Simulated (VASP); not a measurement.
# B₂O₃: dielectric calculation (part 1 of 2)

B₂O₃ (Cmc2₁, 10 atoms in the cell), computed with Kohn-Sham DFT of a periodic cell, PBE, VASP PAW PBE potentials, recommended, no spin polarisation (VASP 6.6.1).

The structure derives from a Materials Project entry. It belongs to a series of runs on one base structure; here: grid = ENCUT=340 k=2x2x2 EDIFF=1e-08 PREC=Accurate LREAL=False SIGMA=0.01.

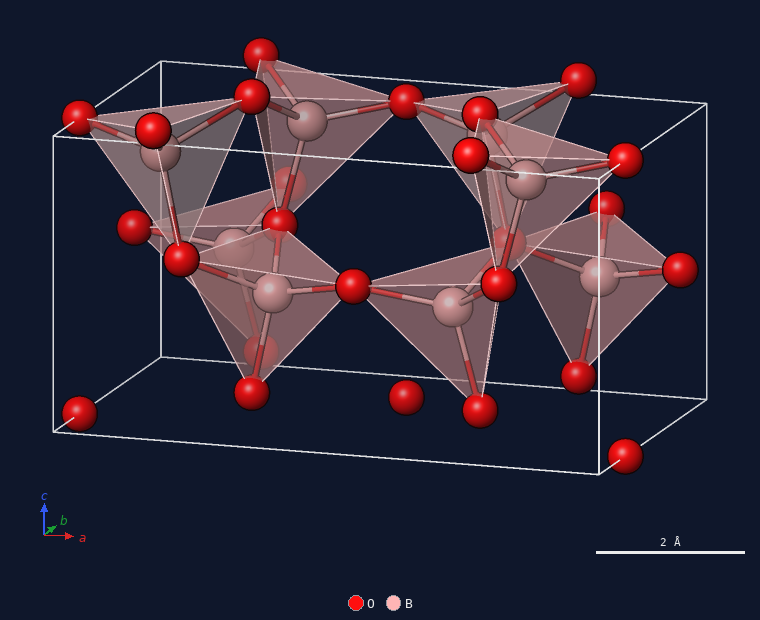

**Figure 1.** The input geometry (polyhedral view of the cell 2 times as large as that of the calculation, set on its symmetry axes, seen slightly off an axis; polyhedra are completed across the faces of the cell).

INCAR
```
ALGO = Normal ; EDIFF = 1E-8
ENCUT = 340 ; GGA = PE
ISIF = 2 ; ISMEAR = 0
LASPH = T ; LCHARG = F
LEPSILON = T ; LREAL = F
LWAVE = F ; NELM = 100
PREC = Accurate ; SIGMA = 0.01
```

KPOINTS
```
k-points
0
Gamma
  2 2 2
```

POSCAR
```
B2O3
1.0
    3.9086529575     -2.3092248122      0.0000000000
    3.9086529575      2.3092248122      0.0000000000
    0.0000000000      0.0000000000      4.1334285000
O B
6 4
Direct
    0.3394769800      0.0788778100      0.4184136500
    0.6605230200      0.9211221900      0.9184136500
    0.0788778100      0.3394769800      0.9184136500
    0.9211221900      0.6605230200      0.4184136500
    0.2451189300      0.7548810700      0.0001856300
    0.7548810700      0.2451189300      0.5001856300
    0.6755512700      0.9944400700      0.5677945300
    0.3244487300      0.0055599300      0.0677945300
    0.9944400700      0.6755512700      0.0677945300
    0.0055599300      0.3244487300      0.5677945300
```

Launched with:
```bash
cat potpaw_PBE.64/O/POTCAR potpaw_PBE.64/B/POTCAR > POTCAR
mpirun -np 1 vasp_std > vasp.out
```

OSZICAR
```
N       E                     dE             d eps       ncg     rms          rms(c)
DAV:   1     0.207197184748E+03    0.20720E+03   -0.21873E+04   360   0.112E+03
DAV:   2    -0.755382074405E+02   -0.28274E+03   -0.27674E+03   468   0.303E+02
DAV:   3    -0.854168149047E+02   -0.98786E+01   -0.98455E+01   432   0.615E+01
DAV:   4    -0.855127629726E+02   -0.95948E-01   -0.95850E-01   426   0.657E+00
DAV:   5    -0.855142810410E+02   -0.15181E-02   -0.15177E-02   432   0.792E-01    0.155E+01
DAV:   6    -0.807301038738E+02    0.47842E+01   -0.16928E+01   414   0.243E+01    0.633E+00
DAV:   7    -0.806234298560E+02    0.10667E+00   -0.83605E-01   432   0.546E+00    0.363E+00
DAV:   8    -0.806237990236E+02   -0.36917E-03   -0.17651E-01   432   0.291E+00    0.539E-01
DAV:   9    -0.806189820687E+02    0.48170E-02   -0.17338E-02   426   0.988E-01    0.226E-01
DAV:  10    -0.806193722358E+02   -0.39017E-03   -0.11585E-02   426   0.692E-01    0.113E-01
[... 90 further cycles ...]
RMM:   2    -0.421538534459E+00    0.20322E-02   -0.98398E-03   583   0.419E-01    0.110E+00
RMM:   3    -0.416213534401E+00    0.53250E-02   -0.14937E-02   616   0.629E-01    0.653E-01
RMM:   4    -0.432038527729E+00   -0.15825E-01   -0.56842E-03   626   0.448E-01    0.178E-01
RMM:   5    -0.441533592113E+00   -0.94951E-02   -0.44865E-04   632   0.132E-01    0.404E-02
RMM:   6    -0.443013554441E+00   -0.14800E-02   -0.74314E-05   598   0.518E-02    0.521E-03
RMM:   7    -0.443045687960E+00   -0.32134E-04   -0.20763E-06   625   0.772E-03    0.301E-03
RMM:   8    -0.443159577845E+00   -0.11389E-03   -0.10721E-06   624   0.526E-03    0.312E-04
RMM:   9    -0.443165065185E+00   -0.54873E-05   -0.60183E-07   611   0.842E-04    0.117E-04
RMM:  10    -0.443165485351E+00   -0.42017E-06   -0.64991E-07   567   0.593E-04    0.294E-05
RMM:  11    -0.443164877961E+00    0.60739E-06   -0.66566E-07   410   0.466E-04    0.942E-06
```

Parts of OUTCAR
```
EDIFF = 1E-8
   ENCUT = 340
   GGA = PE
   ISIF = 2
   ISMEAR = 0
   LASPH = T
   LEPSILON = T
   LREAL = F
   NELM = 100
   PREC = Accurate

 Found      6 irreducible k-points:

 Following reciprocal coordinates:
            Coordinates               Weight
  0.000000  0.000000  0.000000      1.000000
  0.500000 -0.000000  0.000000      2.000000
  0.500000  0.500000  0.000000      1.000000
  0.000000  0.000000  0.500000      1.000000
  0.500000 -0.000000  0.500000      2.000000
  0.500000  0.500000  0.500000      1.000000
   k-points           NKPTS =      6   k-points in BZ     NKDIM =      6   number of bands    NBANDS=     30
   number of dos      NEDOS =    301   number of ions     NIONS =     10
   total plane-waves  NPLWV =  21952
   dimension x,y,z NGX =    28 NGY =   28 NGZ =   28
   dimension x,y,z NGXF=    56 NGYF=   56 NGZF=   56
   ions per type =               6   4
   NGX,Y,Z   is equivalent  to a cutoff of  10.25, 10.25, 11.26 a.u.
   NGXF,Y,Z  is equivalent  to a cutoff of  20.51, 20.51, 22.52 a.u.
 SYSTEM =  unknown system
   PREC   = accura    normal or accurate (medium, high low for compatibility)
   ISTART =      0    job   : 0-new  1-cont  2-samecut
   ICHARG =      2    charge: 1-file 2-atom 10-const
   ISPIN  =      1    spin polarized calculation?
   LNONCOLLINEAR =      F non collinear calculations
   LSORBIT =      F    spin-orbit coupling
   LASPH  =      T    aspherical Exc in radial PAW
   ENCUT  =  340.0 eV  24.99 Ry    5.00 a.u.   6.83  6.83  6.21*2*pi/ulx,y,z
   NELM   =    100;   NELMIN=  2; NELMDL= -5     # of ELM steps
   EDIFF  = 0.1E-07   stopping-criterion for ELM
   LREAL  =      F    real-space projection
   EDIFFG = 0.1E-06   stopping-criterion for IOM
   NSW    =      0    number of steps for IOM
   IBRION =     -1    ionic relax: 0-MD 1-quasi-New 2-CG
   NFREE  =      0    steps in history (QN), initial steepest desc. (CG)
   ISIF   =      2    stress and relaxation
   ISYM   =      2    0-nonsym 1-usesym 2-fastsym
   POTIM  = 0.5000    time-step for ionic-motion
   TEBEG  =    0.0;   TEEND  =   0.0 temperature during run
   PSTRESS=    0.0 pullay stress
   NELECT =      48.0000    total number of electrons
   NUPDOWN=      -1.0000    fix difference up-down
   EMIN   =  10.00;   EMAX   =-10.00  energy-range for DOS
   EFERMI =   0.00;   METHOD = LEGACY
   ISMEAR =     0;   SIGMA  =   0.01  broadening in eV -4-tet -1-fermi 0-gaus
   EFERMI_NEDOS =   21; number of points for ismear=-14 and -15
   IALGO  =     38    algorithm
   IMIX   =      4    mixing-type and parameters
     AMIX     =   0.40;   BMIX     =  1.00
     AMIX_MAG =   1.60;   BMIX_MAG =  1.00
  volume/ion in A,a.u.               =       7.46        50.35
  Fermi-wavevector in a.u.,A,eV,Ry     =   1.413223  2.670604 27.173541  1.997199
  Thomas-Fermi vector in A             =   2.534891
   LORBIT       =      0    0 simple, 1 ext, 2 COOP (PROOUT), +10 PAW based schemes
   GGA     = PE    functional components
   LHFCALC =     F    Hartree Fock is set to
   AEXX    =    0.0000 exact exchange contribution
   IVDW    =     0    specifies the selected vdW correction
   LEPSILON=     T    determine dielectric tensor
   LRPA    =     F    only Hartree local field effects (RPA)
 non-spin polarized calculation
 Gauss-broadening in eV      SIGMA  =   0.01
  energy-cutoff  :      340.00
  volume of cell :       74.62
 maximum number of plane-waves:      1076
 NGX is ok and might be reduce to    28
   NGX = 13   NGY = 13   NGZ = 13

--------------------------------------- Ionic step        1  -------------------------------------------

 number of electron      48.0000002 magnetization

 E-fermi :   2.8101     XC(G=0): -11.1219     alpha+bet :-11.9714

 val. band max:        2.7388002235   @ k =   0.0000   0.0000   0.5000
 cond. band min:      11.4179217005   @ k =   0.0000   0.0000   0.0000
 fundamental gap:      8.6791214771
 Fermi energy:         2.8100572241

 k-point     1 :       0.0000    0.0000    0.0000
  band No.  band energies     occupation
      1     -19.3123      2.00000
      2     -16.3813      2.00000
      3     -16.2540      2.00000
      4     -16.0354      2.00000
      5     -15.1660      2.00000
      6     -15.0485      2.00000
      7      -7.1226      2.00000
      8      -6.7804      2.00000
      9      -6.5821      2.00000
     10      -5.0672      2.00000
     11      -4.5307      2.00000
     12      -3.9713      2.00000
     13      -2.9580      2.00000
     14      -2.8476      2.00000
     15      -1.9969      2.00000
     16      -1.2509      2.00000
     17       0.9866      2.00000
     18       0.9997      2.00000
     19       1.2838      2.00000
     20       1.3661      2.00000
     21       1.3838      2.00000
     22       2.1668      2.00000
     23       2.5005      2.00000
     24       2.5154      2.00000
     25      11.4179      0.00000
     26      12.0392      0.00000
     27      12.5599      0.00000
     28      13.2284      0.00000
     29      13.5118      0.00000
     30      14.7798      0.00000

 k-point     2 :       0.5000   -0.0000    0.0000
  band No.  band energies     occupation
      1     -18.3739      2.00000
      2     -18.0913      2.00000
      3     -15.8565      2.00000
      4     -15.7793      2.00000
      5     -15.3547      2.00000
      6     -15.2313      2.00000
      7      -6.4253      2.00000
      8      -6.4179      2.00000
      9      -5.8416      2.00000
     10      -5.4320      2.00000
     11      -4.3137      2.00000
     12      -3.5898      2.00000
     13      -2.8494      2.00000
     14      -2.7817      2.00000
     15      -1.8078      2.00000
     16      -1.5181      2.00000
     17       0.0078      2.00000
     18       0.1533      2.00000
     19       0.5112      2.00000
     20       1.1025      2.00000
     21       1.3961      2.00000
     22       2.0033      2.00000
     23       2.3453      2.00000
     24       2.5518      2.00000
     25      12.4817      0.00000
     26      12.5544      0.00000
     27      12.5855      0.00000
     28      13.3387      0.00000
     29      14.7046      0.00000
     30      14.9948      0.00000

 k-point     3 :       0.5000    0.5000    0.0000
  band No.  band energies     occupation
      1     -18.8998      2.00000
      2     -16.7930      2.00000
      3     -16.3704      2.00000
      4     -16.1233      2.00000
      5     -15.4598      2.00000
      6     -15.0868      2.00000
      7      -7.2512      2.00000
      8      -5.7674      2.00000
      9      -5.6918      2.00000
     10      -4.4390      2.00000
     11      -4.2067      2.00000
     12      -3.9211      2.00000
     13      -3.6497      2.00000
     14      -3.4990      2.00000
     15      -1.0642      2.00000
     16      -0.9277      2.00000
     17      -0.5907      2.00000
     18      -0.0389      2.00000
     19       0.5680      2.00000
     20       1.7092      2.00000
     21       1.9021      2.00000
     22       2.0059      2.00000
     23       2.0060      2.00000
     24       2.3529      2.00000
     25      11.9529      0.00000
     26      12.3918      0.00000
     27      12.5777      0.00000
     28      13.2203      0.00000
     29      13.2801      0.00000
     30      13.8137      0.00000

 k-point     4 :       0.0000    0.0000    0.5000
  band No.  band energies     occupation
      1     -18.1583      2.00000
      2     -18.1583      2.00000
      3     -16.0825      2.00000
      4     -16.0825      2.00000
      5     -15.0242      2.00000
      6     -15.0242      2.00000
      7      -7.5852      2.00000
      8      -7.5852      2.00000
      9      -4.3092      2.00000
     10      -4.3092      2.00000
     11      -4.1586      2.00000
     12      -4.1586      2.00000
     13      -3.0337      2.00000
     14      -3.0337      2.00000
     15      -1.8032      2.00000
     16      -1.8032      2.00000
     17       0.1146      2.00000
     18       0.1146      2.00000
     19       1.2097      2.00000
     20       1.2097      2.00000
     21       1.9917      2.00000
     22       1.9917      2.00000
     23       2.7388      2.00000
     24       2.7388      2.00000
     25      11.7379      0.00000
     26      11.7379      0.00000
     27      13.3908      0.00000
     28      13.3908      0.00000
     29      14.0717      0.00000
     30      14.0717      0.00000
```

Cost: the VASP run behind this (10 atoms in its input) needed 67 s (wall time) on one MPI rank of Intel Xeon Platinum 8488C (Sapphire Rapids). The host was shared with other jobs.
